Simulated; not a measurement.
# Charge states of Te_O in RbIO₃

Te on an O site (Te_O) in RbIO₃ (R3m), in a supercell of 60 atoms, by r²SCAN, at geometries from PBEsol. Formation energies are given with chemical potentials of the pure elements. For O that is the O-rich limit. Other conditions shift all charge states alike, by an amount that depends on the compounds of Te too. The solid line is the lowest formation energy, dotted lines continue each charge state, and the slope is the charge.

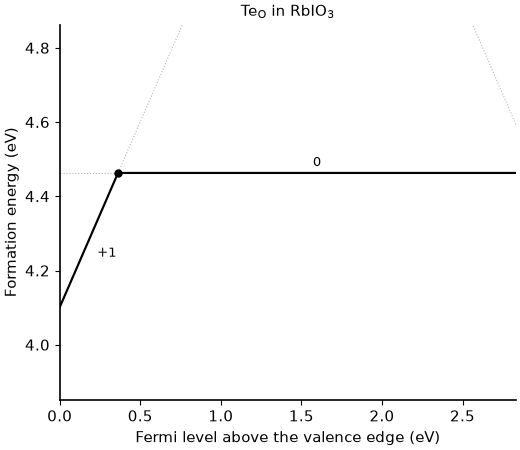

From the valence edge to the conduction edge the lowest charge state goes +1 → 0. The transition level is ε(+1/0) = 0.36 eV above the valence edge. ε(0/−1) lies less than 0.2 eV outside the gap, too little to rule it out inside.

Charge states from +1 to −1 were run. The corrections for finite cell size reach 0.50 eV. The gap is 2.83 eV in r²SCAN, as a rule still less than the measured one. The chemical potential of Te is that of the pure element; where a compound with the host's elements holds it more firmly, the true limit is lower, which raises all these energies alike and leaves the levels alone. Whether RbIO₃ takes this structure at room conditions isn't tested here.

Unless a measurement is named, the values are calculated.

Measured cost of this study's runs, whether or not they are used above, all on 4 threads of Intel Xeon 6975P-C (Granite Rapids), shared host:

| run | level | formula | atoms | charge | k-mesh | cutoff | wall time |
| --- | --- | --- | --- | --- | --- | --- | --- |
| SCF and fields at the nuclei | r2SCAN, spin-polarised | Rb12TeI12O35 | 60 | -1 | 1×1×1 | 500 eV | 68 s |
| SCF | r2SCAN | Rb12TeI12O35 | 60 | 0 | 1×1×1 | 500 eV | 26 s |
| SCF and fields at the nuclei | r2SCAN, spin-polarised | Rb12TeI12O35 | 60 | +1 | 1×1×1 | 500 eV | 67 s |
| SCF | r2SCAN | RbIO3 | 30 | 0 | 1×1×2 | 500 eV | 12 s |
| SCF and bands | r2SCAN | RbIO3 | 5 | 0 | 6×6×6 | 500 eV | 17 s |
| place-levels (post-processing) | r2SCAN | Rb12TeI12O35 | 60 | 0 | – | – | 0.16 s |

Each time is that of one step. Some steps read the files of earlier runs, which need not all be listed here.
